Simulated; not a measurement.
# Charge states of H_Cl in NaCl

H on a Cl site (H_Cl) in NaCl (Fm3̄m), in a supercell of 54 atoms, by HSE06. Formation energies are given with chemical potentials of the pure elements. For Cl that is the Cl-rich limit. Other conditions shift all charge states alike, by an amount that depends on the compounds of H too. Each straight piece belongs to one charge state, whose charge is the slope; dots mark the transition levels.

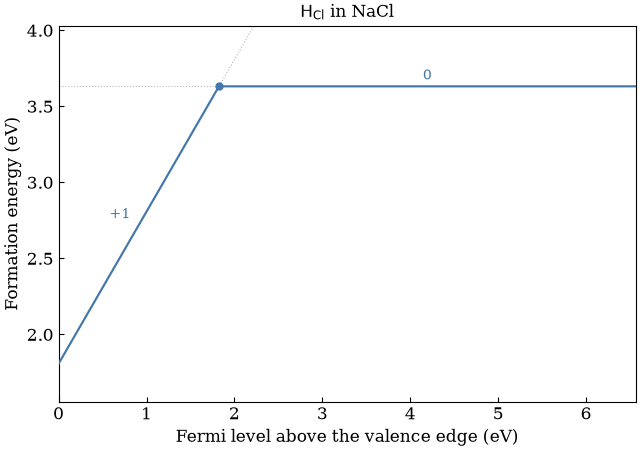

As the Fermi level rises through the gap, the lowest state goes +1 → 0. The transition level is ε(+1/0) = 1.82 eV, counted from the valence edge.

Charge states from +1 to −1 were run. In charge state −1 carriers would sit in a band of the host, so it is left out. Charged states carry corrections for the periodic images and the potential's zero, of up to 0.18 eV. The gap is 6.57 eV in HSE06; for gaps this wide it too falls short as a rule. The chemical potential of H is that of the pure element; where a compound with the host's elements holds it more firmly, the true limit is lower, which raises all these energies alike and leaves the levels alone.

Unless a measurement is named, the values are calculated.

Measured cost of this study's runs, whether or not they are used above, all on 4 threads of Arm Neoverse V2, shared host:

| run | level | formula | atoms | charge | k-mesh | cutoff | wall time |
| --- | --- | --- | --- | --- | --- | --- | --- |
| relaxation of atoms, from a saved state | HSE06, spin-polarised | Na27HCl26 | 54 | -1 | 1×1×1 | 420 eV | 2.7 min |
| relaxation of atoms, from a saved state | HSE06 | Na27HCl26 | 54 | 0 | 1×1×1 | 420 eV | 74 s |
| relaxation of atoms, from a saved state | HSE06, spin-polarised | Na27HCl26 | 54 | +1 | 1×1×1 | 420 eV | 2.8 min |
| SCF and fields at the nuclei, from a saved state | HSE06, spin-polarised | Na27HCl26 | 54 | -1 | 1×1×1 | 420 eV | 11 min |
| SCF, from a saved state | HSE06 | Na27HCl26 | 54 | 0 | 1×1×1 | 420 eV | 3.7 min |
| SCF and fields at the nuclei, from a saved state | HSE06, spin-polarised | Na27HCl26 | 54 | +1 | 1×1×1 | 420 eV | 9.1 min |
| SCF | HSE06 | NaCl | 54 | 0 | 1×1×1 | 420 eV | 3 min |
| SCF | HSE06 | NaCl | 2 | 0 | 6×6×6 | 420 eV | 3.3 s |
| place-levels (post-processing) | HSE06 | Na27HCl26 | 54 | 0 | – | – | 0.19 s |

Each time is that of one step. Some steps read the files of earlier runs, which need not all be listed here.
